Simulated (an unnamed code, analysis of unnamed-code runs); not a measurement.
# K_Ti (−2) in a 54-atom cell of K2TiF6 (P-3m1), part 2 of 2

One charge state (−2) of a antisite in K2TiF6 (P-3m1), run in a cell of 54 host atoms with 1 Ti taken out and 1 K put in.

unnamed code; plane-wave PAW DFT, r2SCAN; relaxation and single points of a defect supercell at fixed charge in a uniform background.

So far: Starting point; Relaxing the atoms, r2SCAN.

## 2. Relaxing the atoms, r2SCAN (continued)

Level of this step: plane-wave PAW DFT, r2SCAN; relaxation of all atoms of a defect supercell at fixed charge in a uniform background; PAW set soft_1 (unnamed code).

The steps of the relaxation:

```csv
step,energy less that of the first step (eV),largest force component (eV/Å)
1,0.0000,7.0858
2,-7.2607,3.4288
3,-10.2309,1.0801
4,-10.9154,0.1682
5,-10.9373,0.0622
6,-10.9650,0.0225
7,-10.9677,0.0050
8,-10.9688,0.0202
9,-10.9691,0.0194
10,-10.9695,0.0076
11,-10.9695,0.0076
12,-10.9725,0.0896
13,-10.9698,0.1949
14,-10.9787,0.1100
15,-10.9763,0.1740
16,-10.9895,0.0332
17,-10.9906,0.0024
18,-10.9906,0.0024
```

Relaxation steps 13, 15 were tried and not accepted.

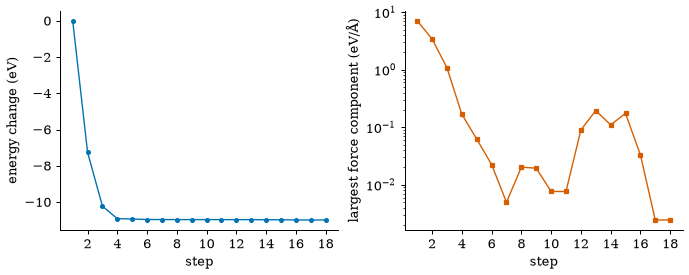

Energy and largest force along the relaxation.

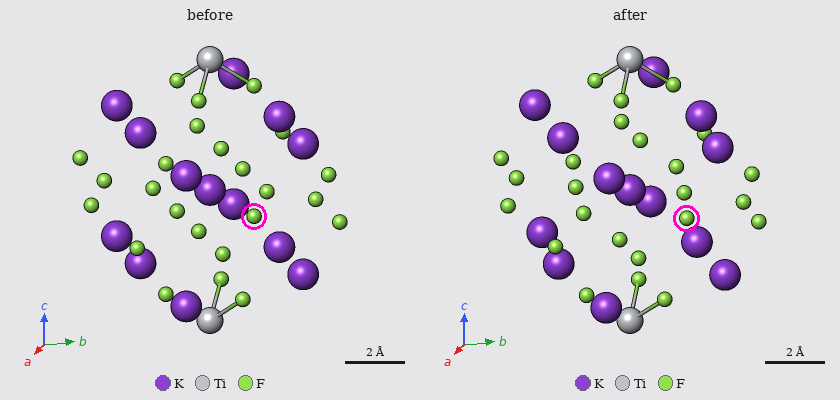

Before and after: the atoms that start within 5 Å of the centre. F14, which moves most, is ringed if it is among them.

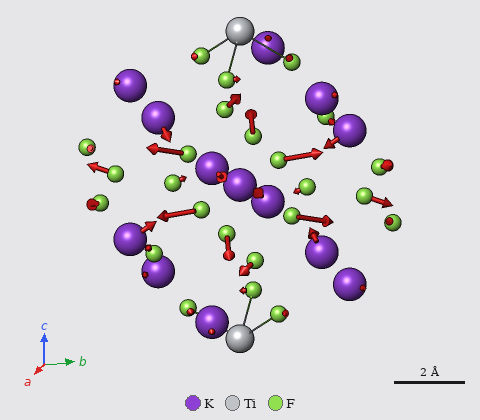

Displacements in the relaxation from the typed sites near the centre, exaggerated, the mean shift taken out; the longest in the cell stands for 0.54 Å.

The atoms that moved most (Å, from the sites as typed, ahead of the random displacement, the mean shift of all atoms taken out):

```csv
atom,dx,dy,dz,length
F14,-0.505,0.113,-0.148,0.538
F47,-0.155,0.494,0.148,0.538
F11,0.350,0.381,-0.148,0.538
F53,0.505,-0.113,0.148,0.538
F49,-0.350,-0.381,0.148,0.538
F16,0.155,-0.493,-0.148,0.538
F10,-0.171,0.204,-0.088,0.280
F54,0.091,0.250,0.089,0.280
```

The largest force component ends at 0.0024 eV/Å, within the tolerance of 0.01 eV/Å. The energy fell by 10.99 eV, counted from the randomly displaced start.

Neighbours of K35 at the end:

```csv
atom,distance (Å)
F11,2.376
F16,2.376
F49,2.376
F47,2.376
F14,2.376
F53,2.376
K32,3.357
K31,3.357
K2,3.357
K33,3.357
K3,3.357
K1,3.357
```

## 3. Levels and charges at this geometry

This run also reports how far each state near the gap is spread, and the spin density at the nuclei.

qm2_M1.point/input.yaml

```yaml
crystal:
  checkpoint: "../qm2_M1.relax_smeared.run"
  host: checkpoint
total_charge: -2
basis:
  ecutwfc: 500
  xc_grid: 2
hamiltonian:
  xc: r2scan
  pseudopotentials: { kind: paw, paw: { folder: soft_1 } }
kpoints:
  mp_grid: { grid: [1, 1, 1] }
magnetization:
  spin_polarized: true
  initial_magnetization: 1
  spin_locking: { lock_magnetization: hard }
scf:
  occupations: { method: fermi_dirac, width: 0.01 }
  max_iter: 60
output:
  forces: true
  eigenvalues: true
  charged_corrections:
    epsilon: [2.35, 2.35, 2.3]
    static_epsilon: [9.48, 9.48, 10.72]
    defect_position: [0.333333, 0.666667, 0.5]
  eigenstates: { localisation: true }
  populations: true
  efg: {}
  band_densities: [{ bands: [v1, v1] }, { bands: [c1, c1] }]
  write_density: true
  write_potential: true
  volumetric_format: npy
  elf: true
checkpoint:
  read: "../qm2_M1.relax_smeared.run"
  write: "../qm2_M1.point.run"
  compress: false
  write_wavefunctions: false
  write_every: 100000
```

Launch:

```console
dft run input.yaml --threads 4 --pin off --max-ram 11304MiB --backend cpu --events-out ev --progress --plain --runs-dir out
```

Numbers of over 12 decimals in the logs are rounded to 6 here.

The log of the run:

```text
[...]
crystal.checkpoint: the structure is that of <dir>, a `relax` run, at its step 18: its result, under r2scan at a charge of -2 e; 54 atoms read, 0 with a starting moment; crystal.structure_sha256 for this input is
[...]
Crystal: 54 atoms, lattice volume = 777.746 Å³
Basis set: ecut = 500 eV, 19761 PW (Γ), exchange–correlation on 150×150×144 points (8 copies of the dense FFT grid, shifted against one another)
Bands: 270, of which v1, the nominal top of the filled ones, is band 216 counted from 1 (215 counted from 0)
Symmetry: 1 space group operations
[...]
k-points: 1
[...]
Stability of the state it starts from, as read at its close in the collinear treatment: not read, because the mixer in use, unlike msr1, does not test its closes by its own steps (another_mixer); its run was given moments
Starting moments: Σ|m| = 1 μB on 54 of 54 sites; this step starts from the density that it was given
[...]
SCF iter   1: F=—  HF=-61790.580800 eV  |F-HF|=—  |Δ(HF+E_count)|=         —  Δρ=7.81e-7 (↑3.87e-8 ↓7.81e-7)  dr2=4.93e-9  dr2_τ=6.68e-11  dr2_m=1.05e-9  M=1.000 μB ∫|m|=1.092 μB  β_m=1.20  ethr=3.61e-12  ⟨swp⟩=3.0  Hψ=1342  notcnv=0
[...]
SCF iter   3: F=-61790.580800 eV  HF=-61790.580800 eV  |F-HF|=3.81e-9  |Δ(HF+E_count)|=   1.59e-9  Δρ=7.94e-7 (↑3.16e-8 ↓7.94e-7)  dr2=4.87e-9  dr2_τ=7.42e-11  dr2_m=1.13e-9  M=1.000 μB ∫|m|=1.092 μB  ethr=1.14e-12  ⟨swp⟩=4.0  Hψ=2150  notcnv=0
SCF 1 converged in 3 iterations: F = -61790.580800 eV  dr2 = 4.87e-9
[...]
this state was not tested for a lower state beside it, because the mixer in use, unlike msr1, does not test its closes by its own steps (another_mixer; see scf.mixing.algorithm and scf.lower_state_search)
SCF converged after 3 iterations
Magnetization: 1.0000 μB (216.0000 up, 215.0000 down)
Absolute magnetization: 1.0933 μB (∫|ρ↑−ρ↓|, with the PAW one-centre terms)
[...]
Per-site moments (μB) at R_I (Å): [(-0.000554646, 1.085556), (-0.000554919, 1.085669), (-0.0005545, 1.085641), [... 51 left out ...]
Free energy (F): -61790.580800 eV
[...]
Internal energy: -61790.562304 eV  (E = F + TS)
E sigma→0 (E₀):  -61790.571552 eV
Entropy (-TS):   -0.018496 eV (-0.343 meV/atom)
Fermi energy:    2.594735 (↑ 4.080395, ↓ 2.594735) eV
[...]
--- Forces (eV/Å), atoms counted from 1 ---
  atom   1  K      0.00048857    -0.00100089    -0.00097485
  atom   2  K      0.00001700     0.00055661    -0.00042821
  atom   3  K     -0.00058588    -0.00015261    -0.00050653
  [... 7 atoms left out ...]
  atom  11  F     -0.00042517     0.00187206    -0.00007502
  [... 2 atoms left out ...]
  atom  14  F     -0.00113583    -0.00125436     0.00007071
  [... 1 atom left out ...]
  atom  16  F      0.00173901     0.00008889     0.00017392
  [... 15 atoms left out ...]
  atom  32  K     -0.00035762    -0.00047101     0.00104269
  atom  33  K     -0.00064091     0.00039947     0.00106914
  [... 1 atom left out ...]
  atom  35  K     -0.00006595    -0.00014347     0.00017088
  [... 11 atoms left out ...]
  atom  47  F     -0.00197078     0.00045280    -0.00017574
  [... 1 atom left out ...]
  atom  49  F      0.00073136    -0.00145597     0.00003850
  [... 3 atoms left out ...]
  atom  53  F      0.00087356     0.00149140    -0.00012715
  [... 1 atom left out ...]
  max |Σ_I F_I| component: 1.99e-3 eV/Å
--- PAW observables at the nuclei: V_zz in 10²¹ V/m², potentials from the cell's mean, atoms counted from 1 ---
  [... 4 lines on atoms farther from the defect left out ...]
  atom   3  K  V_zz =    -0.574509   η = 0.6142   by run symmetry: allowed
            electrostatic potential = -2064.703539 V   contact ρ = 35041.556042 e/Å³   contact ρ_s (e/Å³): all electrons -0.019782, valence -0.019595
  [... 14 lines on atoms farther from the defect left out ...]
  atom  11  F  V_zz =    +6.336650   η = 0.1239   by run symmetry: allowed
[...]
atom  14  F  V_zz =    +6.336128   η = 0.1238   by run symmetry: allowed
[...]
atom  16  F  V_zz =    +6.350222   η = 0.1233   by run symmetry: allowed
[...]
atom  32  K  V_zz =    -0.573388   η = 0.6154   by run symmetry: allowed
[...]
atom  33  K  V_zz =    -0.573784   η = 0.6137   by run symmetry: allowed
[...]
atom  35  K  V_zz =    +0.833303   η = 0.0074   by run symmetry: allowed
[...]
atom  47  F  V_zz =    +6.345674   η = 0.1235   by run symmetry: allowed
[...]
atom  49  F  V_zz =    +6.338064   η = 0.1236   by run symmetry: allowed
[...]
atom  53  F  V_zz =    +6.344136   η = 0.1236   by run symmetry: allowed
[...]
F Makov-Payne    = n/a  (the rows are of the electrons' constant alone; dft place-levels tells what screens the charge)
[...]
--- Band table (eV) ---
[...]
--- Löwdin populations: 54 sites ---
  site symbol       q [e]    m [muB]
     0      K      8.1525    -0.0008
     1      K      8.1525    -0.0008
     2      K      8.1525    -0.0008
  [... 7 atoms left out ...]
    10      F      7.6878     0.1604
  [... 2 atoms left out ...]
    13      F      7.6879     0.1604
  [... 1 atom left out ...]
    15      F      7.6876     0.1606
  [... 15 atoms left out ...]
    31      K      8.1525    -0.0008
    32      K      8.1525    -0.0008
  [... 1 atom left out ...]
    34      K      8.1141     0.0223
  [... 11 atoms left out ...]
    46      F      7.6877     0.1605
  [... 1 atom left out ...]
    48      F      7.6878     0.1604
  [... 3 atoms left out ...]
    52      F      7.6877     0.1605
  [... 1 atom left out ...]
  spilling = 0.003038 (of n_electrons = 431.000000)
--- Band densities, each state counted as filled ---
  window                                       electrons  max residual (eV)  cut levels
  bands: [v1, v1]                    1.000000 + 1.000000             7.8e-9           1
  bands: [c1, c1]                    1.000000 + 1.000000             4.1e-8           0
```

The job ended after 31 s (4 threads of Arm Neoverse V1, shared host; peak memory 1.9 GiB; 2 min of CPU time).

From eigenstates.tsv, first k-point; energies on the run's zero. The participation number counts the atoms that a state is spread over, of 54; bands count from 0.

```csv
spin,band,energy (eV),occupation,participation,largest share on,share
down,210,2.166,1.00,7.5,F49,0.15
down,211,2.284,1.00,5.0,F11,0.27
down,212,2.284,1.00,5.0,F16,0.28
down,213,2.581,0.80,7.5,F11,0.15
down,214,2.591,0.60,4.9,F53,0.25
down,215,2.591,0.60,4.9,F16,0.30
down,216,6.129,0.00,3.3,Ti7,0.39
down,217,6.149,0.00,3.3,Ti7,0.39
down,218,6.149,0.00,3.3,Ti7,0.39
down,219,6.184,0.00,3.2,Ti9,0.39
down,220,6.189,0.00,3.2,Ti9,0.39
up,210,1.990,1.00,6.8,F16,0.20
up,211,1.990,1.00,6.8,F14,0.18
up,212,2.016,1.00,5.9,F16,0.24
up,213,2.016,1.00,6.0,F11,0.21
up,214,2.019,1.00,7.1,F14,0.16
up,215,2.026,1.00,7.2,F14,0.15
up,216,6.129,0.00,3.3,Ti7,0.39
up,217,6.149,0.00,3.3,Ti7,0.39
up,218,6.149,0.00,3.3,Ti7,0.39
up,219,6.184,0.00,3.2,Ti9,0.39
up,220,6.189,0.00,3.2,Ti9,0.39
```

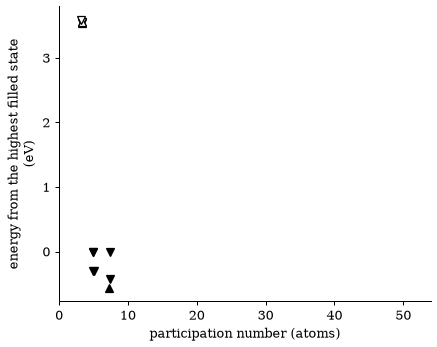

States next to the filling edge at the first k-point: energy against spread. Filled marks are occupied, open marks empty; triangles up and down are the spins.

Löwdin populations of the atoms near the centre, and their excess over far atoms of the same element, which can also hold differences between inequivalent host sites (the log counts sites from 0):

```csv
atom,distance from the centre (Å),electrons,excess
K35,0.01,8.114,-0.041
F47,2.37,7.688,0.151
F14,2.37,7.688,0.151
F49,2.38,7.688,0.151
F11,2.38,7.688,0.151
F53,2.38,7.688,0.151
F16,2.38,7.688,0.151
K32,3.35,8.152,-0.002
```

The largest moments in the atoms' spheres: F16 0.15, F47 0.15, F53 0.15, F49 0.15, F11 0.15, F14 0.15 μB.

Isotropic hyperfine couplings from the contact spin densities (Fermi contact term with core polarisation, no dipolar part), the largest:

```csv
atom,isotope,distance from the centre (Å),contact spin density (e/Å³),A (MHz)
F47,19F,2.37,0.107,66.7
F16,19F,2.38,0.107,66.7
F53,19F,2.38,0.107,66.7
F11,19F,2.38,0.107,66.6
F14,19F,2.37,0.107,66.6
F49,19F,2.38,0.107,66.6
F13,19F,4.77,0.0117,7.3
F50,19F,4.77,0.0116,7.2
F48,19F,4.77,0.0116,7.2
F54,19F,4.76,0.0116,7.2
```

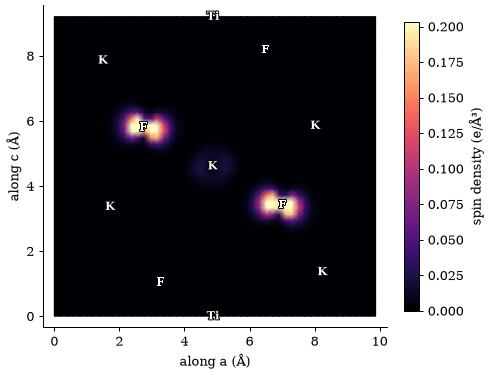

Spin density in the ac plane at fractional y = 0.667, through the centre, with atoms of K and Ti and F within 0.45 Å of it.

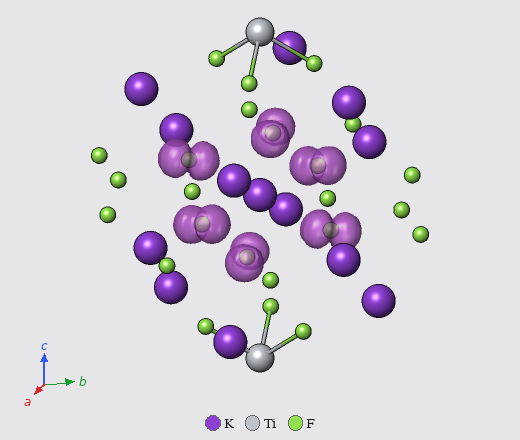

Surface of spin density = 0.031 e/Å³, which holds about 70 % of the integral of its size. Atoms within 5.5 Å of the centre are drawn.

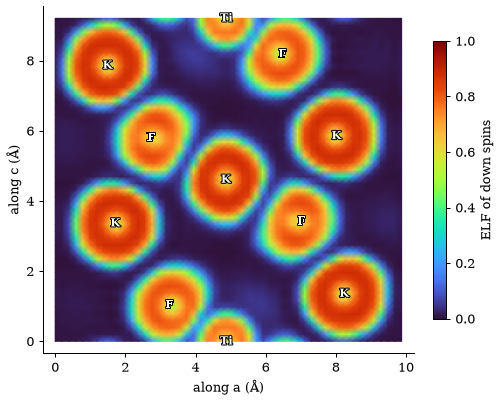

ELF of down spins in the ac plane at fractional y = 0.667, through the centre, with atoms of K and Ti and F within 0.45 Å of it. It is the smooth field of the valence electrons, not physical close to the nuclei.

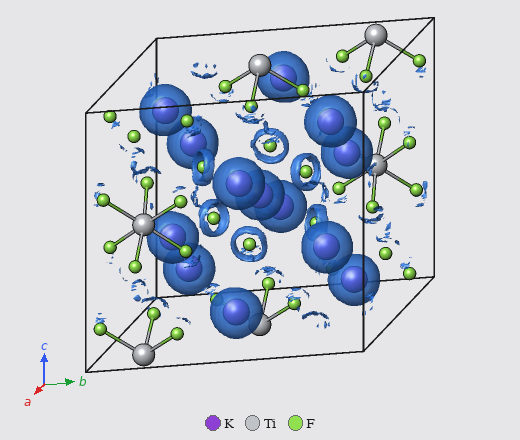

Surface of ELF of down spins = 0.82. Bonds to atoms that aren't drawn are left out.

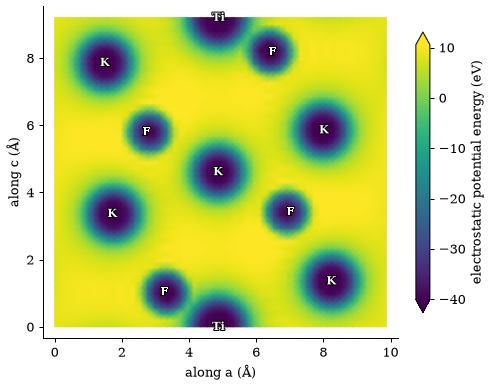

Electrostatic potential energy in the ac plane at fractional y = 0.667, through the centre, with atoms of K and Ti and F within 0.45 Å of it. With pseudopotentials it is smooth inside the atoms' cores, unlike the true potential.

## 4. Outcome

| Item | Value |
| --- | --- |
| charge | −2 |
| total moment | 1.00 μB, locked in the input |
| energy gained in the first finished relaxation of this state as set up | 10.99 eV, from the randomly displaced start |
| largest displacement from the ideal sites | 0.54 Å |
| neighbours of K35 | F 2.38, F 2.38, F 2.38, F 2.38, F 2.38, F 2.38 Å |
| move of K35 off its site | 0.00 Å |
| states at the filling edge | filled in part |
| largest moment in an atom's sphere | 0.15 μB on F16; 5 others come within a tenth of that |

In words: At charge −2 the cell relaxes by 10.99 eV from its start (a figure that depends in part on that start) in its first finished relaxation; after the last one (r2SCAN) atoms stand up to 0.54 Å from the ideal sites. The energy fell by 10.991 eV from the randomly displaced start; against the sites as typed, F14 ends farthest off, by 0.54 Å, once the mean shift is taken out. Under r2SCAN at the zone centre alone, some levels at the filling edge are filled in part, under a smearing of 0.01 eV. Keep in mind: sampling at the zone centre alone can move energies of charged and open-shell states by tenths of an eV or more in cells of this size; r2SCAN makes the gap too small and tends to spread out bound carriers.

[Logs are printed without paths, hosts, clocks, repeated set-up lines and the standing remarks that a program may print on its own settings, such as how far it seeks lower states.]

[Hosts, paths, dates, database ids (printed as entryN), source tags and the programs' standing remarks are cut or masked in the printed files.]

[A defect's name tells the site on which it was built; relaxed atoms can leave that site.]

[For some hosts the program warned that the k-mesh of the response run may be too coarse for force constants and the static dielectric constant; such warnings are not shown here.]
